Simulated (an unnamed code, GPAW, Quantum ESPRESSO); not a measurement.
# Ba2BiSb2: valence-band photoemission, part 5 of 7

What would valence photoemission of Ba2BiSb2 look like, and what sets its shape?

unnamed code, Quantum ESPRESSO 7.5 and GPAW 26.7.0; DFT, PBE, plane-wave PAW, default files, scalar-relativistic (the session's first sound run).

So far. Step 2 (The base run): At the Fermi level the DOS is 2.31 states/eV a cell. Step 4 (The same cell in Quantum ESPRESSO): The run ends at a pressure of 0.90 GPa, with forces up to 0.061 eV/Å.

## (7) Quantum ESPRESSO: bands

Level of this step: DFT, PBE, plane waves, ultrasoft GBRV pseudopotentials, scalar-relativistic (Quantum ESPRESSO).

The bands are solved at chosen points on the fixed potential.

The input, bands.in:

```
&control
  calculation = 'bands'
  prefix = 'pes'
  outdir = './tmp'
  pseudo_dir = './pp'
  verbosity = 'high'
/
&system
  ibrav = 0
  nat = 5
  ntyp = 3
  ecutwfc = 40.0
  ecutrho = 200.0
  occupations = 'smearing'
  nbnd = 47
  smearing = 'fd'
  degauss = 0.00367
/
&electrons
  conv_thr = 5e-09
  mixing_beta = 0.5
  electron_maxstep = 120
  diago_full_acc = .true.
/
ATOMIC_SPECIES
Bi 208.9804 bi_pbe_v1.uspp.F.UPF
Ba 137.3270 ba_pbe_v1.uspp.F.UPF
Sb 121.7600 sb_pbe_v1.4.uspp.F.UPF
CELL_PARAMETERS angstrom
 -2.401300000 3.843900000 4.950000000
 2.401300000 -3.843900000 4.950000000
 2.401300000 3.843900000 -4.950000000
ATOMIC_POSITIONS crystal
Bi 0.000000000 0.000000000 0.000000000
Ba 0.279790000 0.779790000 0.500000000
Ba 0.720210000 0.220210000 0.500000000
Sb 0.298400000 0.500000000 0.798400000
Sb 0.701600000 0.500000000 0.201600000
K_POINTS crystal
94
 0.00000000 0.00000000 0.00000000 1
 0.05000000 0.05000000 -0.05000000 1
 0.10000000 0.10000000 -0.10000000 1
 0.15000000 0.15000000 -0.15000000 1
 0.20000000 0.20000000 -0.20000000 1
 0.25000000 0.25000000 -0.25000000 1
 ! [... 86 more points ...]
 0.05000000 0.00000000 0.00000000 1
 0.00000000 0.00000000 0.00000000 1
```

Started as:

```
$ OMP_NUM_THREADS=1 mpirun -n 4 pw.x -nk 4 -in bands.in > bands.out
```

The program printed:

```text
[banner, memory and clock lines left out]
Program PWSCF v.7.5 starts

          URL

     Atomic positions and unit cell read from directory:
     ./tmp/pes.save/

     Message from routine setup:
     using ibrav=0 with symmetry is DISCOURAGED, use correct ibrav instead

     G-vector sticks info

     bravais-lattice index     =            0
     lattice parameter (alat)  =      12.6829  a.u.
     unit-cell volume          =    1233.3328 (a.u.)^3
     number of atoms/cell      =            5
     number of atomic types    =            3
     number of electrons       =        65.00
     number of Kohn-Sham states=           47
     kinetic-energy cutoff     =      40.0000  Ry
     charge density cutoff     =     200.0000  Ry
     Exchange-correlation=  SLA  PW   PBX  PBC
                           (   1   4   3   4   0   0   0)

     celldm(1)=  12.682908  celldm(2)=   0.000000  celldm(3)=   0.000000
     celldm(4)=   0.000000  celldm(5)=   0.000000  celldm(6)=   0.000000

     crystal axes: (cart. coord. in units of alat)
               a(1) = (  -0.357789   0.572733   0.737539 )
               a(2) = (   0.357789  -0.572733   0.737539 )
               a(3) = (   0.357789   0.572733  -0.737539 )

     reciprocal axes: (cart. coord. in units 2 pi/alat)
               b(1) = (  0.000000  0.873007  0.677930 )
               b(2) = (  1.397473 -0.000000  0.677930 )
               b(3) = (  1.397473  0.873007  0.000000 )

     PseudoPot. # 1 for Bi read from file:
     ./pp/bi_pbe_v1.uspp.F.UPF
     Pseudo is Ultrasoft + core correction, Zval = 15.0
     Generated by new atomic code, or converted to UPF format
     Using radial grid of  899 points,  6 beta functions with:
                l(1) =   0
                l(2) =   0
                l(3) =   1
                l(4) =   1
                l(5) =   2
                l(6) =   2
     Q(r) pseudized with  6 coefficients,  rinner =    1.000   1.000   1.000
                                                       1.000   1.000

     PseudoPot. # 2 for Ba read from file:
     ./pp/ba_pbe_v1.uspp.F.UPF
     Pseudo is Ultrasoft + core correction, Zval = 10.0
     Generated by new atomic code, or converted to UPF format
     Using radial grid of  907 points,  7 beta functions with:
                l(1) =   0
                l(2) =   0
                l(3) =   1
                l(4) =   1
                l(5) =   2
                l(6) =   2
                l(7) =   3
     Q(r) pseudized with  6 coefficients,  rinner =    1.700   1.700   1.700
                                                       1.700   1.700   1.700
                                                       1.700

     PseudoPot. # 3 for Sb read from file:
     ./pp/sb_pbe_v1.4.uspp.F.UPF
     Pseudo is Ultrasoft + core correction, Zval = 15.0
     Generated by new atomic code, or converted to UPF format
     Using radial grid of  891 points,  6 beta functions with:
                l(1) =   0
                l(2) =   0
                l(3) =   1
                l(4) =   1
                l(5) =   2
                l(6) =   2
     Q(r) pseudized with  8 coefficients,  rinner =    1.350   1.350   1.350
                                                       1.350   1.350

     atomic species   valence    mass     pseudopotential
     Bi               15.00   208.98040     Bi( 1.00)
     Ba               10.00   137.32700     Ba( 1.00)
     Sb               15.00   121.76000     Sb( 1.00)

      8 Sym. Ops., with inversion, found

                                    s                        frac. trans.

      isym =  1     identity

 cryst.   s( 1) = (     1          0          0      )
                  (     0          1          0      )
                  (     0          0          1      )

 cart.    s( 1) = (  1.0000000  0.0000000 -0.0000000 )
                  (  0.0000000  1.0000000  0.0000000 )
                  ( -0.0000000  0.0000000  1.0000000 )

      isym =  2     180 deg rotation - cart. axis [0,0,1]

 cryst.   s( 2) = (     0          1          0      )
                  (     1          0          0      )
                  (    -1         -1         -1      )

 cart.    s( 2) = ( -1.0000000 -0.0000000 -0.0000000 )
                  ( -0.0000000 -1.0000000  0.0000000 )
                  (  0.0000000 -0.0000000  1.0000000 )

      isym =  3     180 deg rotation - cart. axis [0,1,0]

 cryst.   s( 3) = (     0          0          1      )
                  (    -1         -1         -1      )
                  (     1          0          0      )

 cart.    s( 3) = ( -1.0000000  0.0000000  0.0000000 )
                  ( -0.0000000  1.0000000 -0.0000000 )
                  (  0.0000000  0.0000000 -1.0000000 )

      isym =  4     180 deg rotation - cart. axis [1,0,0]

 cryst.   s( 4) = (    -1         -1         -1      )
                  (     0          0          1      )
                  (     0          1          0      )

 cart.    s( 4) = (  1.0000000 -0.0000000  0.0000000 )
                  (  0.0000000 -1.0000000 -0.0000000 )
                  ( -0.0000000 -0.0000000 -1.0000000 )

      isym =  5     inversion

 cryst.   s( 5) = (    -1          0          0      )
[...]
cart.    s( 5) = ( -1.0000000 -0.0000000  0.0000000 )
[...]
isym =  6     inv. 180 deg rotation - cart. axis [0,0,1]

 cryst.   s( 6) = (     0         -1          0      )
[...]
cart.    s( 6) = (  1.0000000  0.0000000  0.0000000 )
[...]
isym =  7     inv. 180 deg rotation - cart. axis [0,1,0]

 cryst.   s( 7) = (     0          0         -1      )
                  (     1          1          1      )
                  (    -1          0          0      )

 cart.    s( 7) = (  1.0000000 -0.0000000 -0.0000000 )
                  (  0.0000000 -1.0000000  0.0000000 )
                  ( -0.0000000 -0.0000000  1.0000000 )

      isym =  8     inv. 180 deg rotation - cart. axis [1,0,0]

 cryst.   s( 8) = (     1          1          1      )
                  (     0          0         -1      )
                  (     0         -1          0      )

 cart.    s( 8) = ( -1.0000000  0.0000000 -0.0000000 )
                  ( -0.0000000  1.0000000  0.0000000 )
                  (  0.0000000  0.0000000  1.0000000 )

   Cartesian axes

     site n.     atom                  positions (alat units)
         1        Bi     tau(   1) = (   0.0000000   0.0000000   0.0000000  )
         2        Ba     tau(   2) = (   0.3577886   0.0000000   0.4127123  )
         3        Ba     tau(   3) = (   0.0000000   0.5727329   0.3248271  )
         4        Sb     tau(   4) = (   0.3577886   0.3418070   0.0000000  )
[...]
13.4421  13.5963  13.7734  14.2184  14.4315  14.4578  14.9600

          k = 0.0000-0.0000 0.1356 (  5261 PWs)   bands (ev):

   -19.2216 -19.1853 -19.1589 -19.1425 -19.1249 -19.0917 -19.0367 -19.0337
   -19.0245 -19.0147 -18.6140 -18.5748 -13.3295 -13.3242 -13.1875 -13.1827
   -13.1310  -4.0507  -4.0198  -3.9145  -3.8010  -3.7435  -3.7255  -1.7866
     0.7018   1.0037   6.6095   7.1853   7.4113   7.7316   8.4802   8.5684
     8.6492   9.8856  10.2469  11.5652  11.5691  12.9029  13.1033  13.1841
    13.4636  13.5689  13.9354  14.0838  14.3138  14.4754  14.9442

          k =-0.0000-0.0000 0.2034 (  5261 PWs)   bands (ev):

   -19.2217 -19.1853 -19.1589 -19.1425 -19.1241 -19.0917 -19.0367 -19.0338
[...]
13.4977  13.5337  13.7926  14.1638  14.3782  14.6847  14.8681

          k = 0.0000-0.0000 0.2712 (  5253 PWs)   bands (ev):

[...]
13.4880  13.8218  13.8629  14.2984  14.4078  14.6265  14.8125

          k = 0.0000 0.0000 0.3390 (  5271 PWs)   bands (ev):

[...]
13.4295  14.1767  14.1903  14.2063  14.4129  14.4137  14.9007

          k =-0.0000-0.0000 0.4068 (  5289 PWs)   bands (ev):

[...]
13.3379  13.8464  14.0532  14.4069  14.5160  14.7050  14.8629

          k =-0.0000-0.0000 0.4746 (  5281 PWs)   bands (ev):

[...]
13.2402  13.4024  13.9060  14.3952  14.5786  14.7667  15.0822

          k = 0.0000-0.0000 0.5423 (  5279 PWs)   bands (ev):

[...]
12.9811  13.1590  13.7852  14.3562  14.3837  14.9094  15.0436

          k = 0.0000-0.0000 0.6101 (  5284 PWs)   bands (ev):

[...]
12.6322  13.1066  13.7059  14.1326  14.3756  14.9685  14.9826

          k = 0.0000 0.0000 0.6779 (  5262 PWs)   bands (ev):

[...]
12.4666  13.0887  13.6782  14.0341  14.3727  14.9618  14.9832

          k = 0.0534-0.0000 0.6779 (  5280 PWs)   bands (ev):

[...]
12.4878  13.0369  13.7143  14.0426  14.4454  14.6987  15.2501

          k = 0.1069-0.0000 0.6779 (  5276 PWs)   bands (ev):

[...]
12.5908  12.9117  13.8183  14.0654  14.4527  14.6344  15.5117

          k = 0.1603-0.0000 0.6779 (  5266 PWs)   bands (ev):

[...]
12.7657  12.8686  13.9783  14.0868  14.2794  14.8926  15.7285

          k = 0.2137-0.0000 0.6779 (  5257 PWs)   bands (ev):

[...]
12.6464  13.1879  14.0714  14.1792  14.2553  15.1843  15.7837

          k = 0.2672-0.0000 0.6779 (  5269 PWs)   bands (ev):

[...]
12.6136  13.5370  14.0956  14.3363  14.4045  15.4256  15.6804

          k = 0.3206-0.0000 0.6779 (  5273 PWs)   bands (ev):

[...]
k = 0.3740-0.0000 0.6779 (  5261 PWs)   bands (ev):

[...]
k = 0.4274-0.0000 0.6779 (  5281 PWs)   bands (ev):

[...]
k = 0.4809-0.0000 0.6779 (  5279 PWs)   bands (ev):

[...]
k = 0.5343-0.0000 0.6779 (  5277 PWs)   bands (ev):

[...]
k = 0.8632 0.0000 0.0000 (  5277 PWs)   bands (ev):

[...]
k = 0.7769-0.0000 0.0000 (  5285 PWs)   bands (ev):

[...]
k = 0.6905-0.0000-0.0000 (  5273 PWs)   bands (ev):

[...]
k = 0.6042-0.0000-0.0000 (  5289 PWs)   bands (ev):

[...]
k = 0.5179 0.0000-0.0000 (  5275 PWs)   bands (ev):

[...]
k = 0.4316 0.0000 0.0000 (  5271 PWs)   bands (ev):

[...]
k = 0.3453-0.0000-0.0000 (  5287 PWs)   bands (ev):

[...]
k = 0.2590 0.0000-0.0000 (  5271 PWs)   bands (ev):

[...]
k = 0.1726-0.0000-0.0000 (  5275 PWs)   bands (ev):

[...]
k = 0.0863-0.0000-0.0000 (  5253 PWs)   bands (ev):

[...]
k = 0.0000 0.0000 0.0000 (  5269 PWs)   bands (ev):

[...]
k = 0.0000 0.0700 0.0000 (  5261 PWs)   bands (ev):

[...]
k = 0.0000 0.1399 0.0000 (  5267 PWs)   bands (ev):

[...]
k =-0.0000 0.2099 0.0000 (  5269 PWs)   bands (ev):

[...]
k = 0.0000 0.2799 0.0000 (  5245 PWs)   bands (ev):

[...]
k = 0.0000 0.3499-0.0000 (  5247 PWs)   bands (ev):

[...]
k =-0.0000 0.4198 0.0000 (  5247 PWs)   bands (ev):

[...]
k = 0.0000 0.4898 0.0000 (  5255 PWs)   bands (ev):

[...]
k = 0.0000 0.5598 0.0000 (  5262 PWs)   bands (ev):

[...]
k =-0.0000 0.6298-0.0000 (  5272 PWs)   bands (ev):

[...]
k = 0.0000 0.6997-0.0000 (  5278 PWs)   bands (ev):

[...]
k =-0.0000 0.1733 0.6779 (  5278 PWs)   bands (ev):

[...]
k = 0.0000 0.1560 0.6779 (  5276 PWs)   bands (ev):

[...]
k = 0.0000 0.1386 0.6779 (  5276 PWs)   bands (ev):

[...]
k =-0.0000 0.1213 0.6779 (  5274 PWs)   bands (ev):

[...]
k =-0.0000 0.1040 0.6779 (  5268 PWs)   bands (ev):

[...]
k =-0.0000 0.0866 0.6779 (  5268 PWs)   bands (ev):

[...]
k = 0.0000 0.0693 0.6779 (  5270 PWs)   bands (ev):

[...]
k = 0.0000 0.0520 0.6779 (  5268 PWs)   bands (ev):

[...]
k =-0.0000 0.0347 0.6779 (  5272 PWs)   bands (ev):

[...]
k =-0.0000 0.0173 0.6779 (  5266 PWs)   bands (ev):

[...]
k = 0.0000 0.0000 0.6779 (  5262 PWs)   bands (ev):

[...]
k = 0.0000 0.0000 0.0000 (  5269 PWs)   bands (ev):

[...]
k = 0.0699-0.0000 0.0339 (  5257 PWs)   bands (ev):

[...]
k = 0.1397-0.0000 0.0678 (  5264 PWs)   bands (ev):

[...]
k = 0.2096-0.0000 0.1017 (  5264 PWs)   bands (ev):

[...]
13.4651  13.6789  13.7233  14.0292  14.2842  14.5352  14.6557

          k = 0.2795-0.0000 0.1356 (  5270 PWs)   bands (ev):

[...]
13.4092  13.6878  13.7449  14.1587  14.1736  14.3957  14.7420

          k = 0.3494-0.0000 0.1695 (  5262 PWs)   bands (ev):

[...]
13.3789  13.6317  13.6648  14.0812  14.0932  14.5269  14.8665

          k = 0.4192-0.0000 0.2034 (  5266 PWs)   bands (ev):

[...]
13.3415  13.3874  13.6240  14.0217  14.1265  14.7362  14.9980

          k = 0.4891-0.0000 0.2373 (  5265 PWs)   bands (ev):

[...]
13.3081  13.3332  13.5499  14.0880  14.3372  14.9071  15.0765

          k = 0.5590-0.0000 0.2712 (  5269 PWs)   bands (ev):

[...]
13.3253  13.4743  13.5328  14.2718  14.6389  14.9687  15.1257

          k = 0.6289-0.0000 0.3051 (  5284 PWs)   bands (ev):

[...]
-13.1288  -4.0504  -3.9872  -3.9640  -3.8867  -3.8474  -3.8368  -1.1134
     0.1076   1.3911   5.3223   6.1352   7.0874   7.8348   7.8829   8.0456
    10.4563  10.7705  11.6217  11.7994  12.1253  12.4907  12.6723  13.2780
    13.4188  13.6304  13.7887  14.4110  14.9268  14.9533  15.2414

          k = 0.6987-0.0000 0.3390 (  5290 PWs)   bands (ev):

   -19.2209 -19.1882 -19.1586 -19.1418 -19.1201 -19.0917 -19.0426 -19.0341
   -19.0235 -19.0145 -18.5927 -18.5802 -13.3283 -13.3260 -13.1879 -13.1824
   -13.1288  -4.0541  -3.9868  -3.9690  -3.8698  -3.8533  -3.8466  -1.0977
     0.0977   1.4029   5.2908   6.1056   7.1087   7.7855   7.8895   8.0346
    10.4456  10.9404  11.4942  11.8291  12.0730  12.4823  12.6794  13.2772
    13.3976  13.7954  13.9709  14.3231  15.0484  15.0561  15.2355

          k = 0.6987 0.0437 0.3390 (  5296 PWs)   bands (ev):

[... further rows ...]
```

Electronic bands along the path, in eV, zero at the Fermi level; # counts the bands kept:

```
     point     #6     #7     #8     #9    #10   #11   #12   #13
         Γ  -1.79  -1.52  -0.76  -0.76  -0.66  0.35  1.14  2.47
         X  -2.12  -1.19  -0.43  -0.16  -0.02  0.27  1.08  1.22
        F2  -2.30  -1.62  -1.25  -1.14   1.05  1.63  2.04  2.17
jump to Σ0  -2.30  -1.62  -1.25  -1.14   1.05  1.63  2.04  2.17
         Γ  -1.79  -1.52  -0.76  -0.76  -0.66  0.35  1.14  2.47
        Y0  -2.08  -1.27  -0.88  -0.45   0.32  0.81  1.12  1.47
jump to U0  -2.08  -1.27  -0.88  -0.45   0.32  0.81  1.12  1.47
         X  -2.12  -1.19  -0.43  -0.16  -0.02  0.27  1.08  1.22
 jump to Γ  -1.79  -1.52  -0.76  -0.76  -0.66  0.35  1.14  2.47
         R  -2.18  -1.50  -1.40  -1.25   1.16  1.65  2.21  2.54
         W  -2.10  -1.71  -1.35  -1.17  -0.73  0.59  1.20  3.24
         S  -2.16  -2.08  -1.39  -0.16   0.31  0.90  1.52  1.81
         Γ  -1.79  -1.52  -0.76  -0.76  -0.66  0.35  1.14  2.47
```

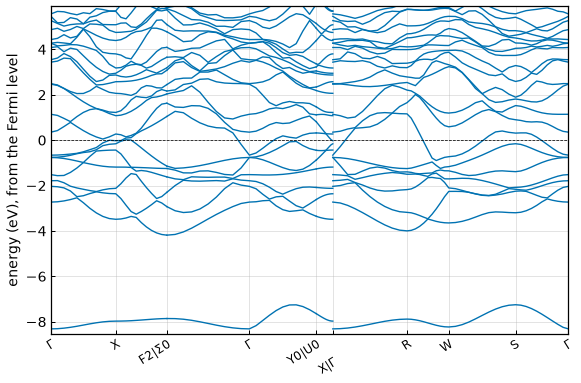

Electronic bands along the path.

Of the bands kept, 2 cross the Fermi level on this path.

(Continued in part 6 of 7.)

[Logs are printed without paths, hosts, clocks, repeated set-up lines and the standing remarks that a program may print on its own settings, such as how far it seeks lower states.]

[Hosts, paths, dates, database ids (printed as entryN), source tags and the programs' standing remarks are cut or masked in the printed files.]

[Maps of the electrostatic potential energy from the unnamed code leave out the sawtooth potential of an applied field or a dipole correction, so their vacuum need not be flat; work functions include it.]

[Peak lists hold at most the 14 tallest peaks of each spectrum; further lines can be left out.]
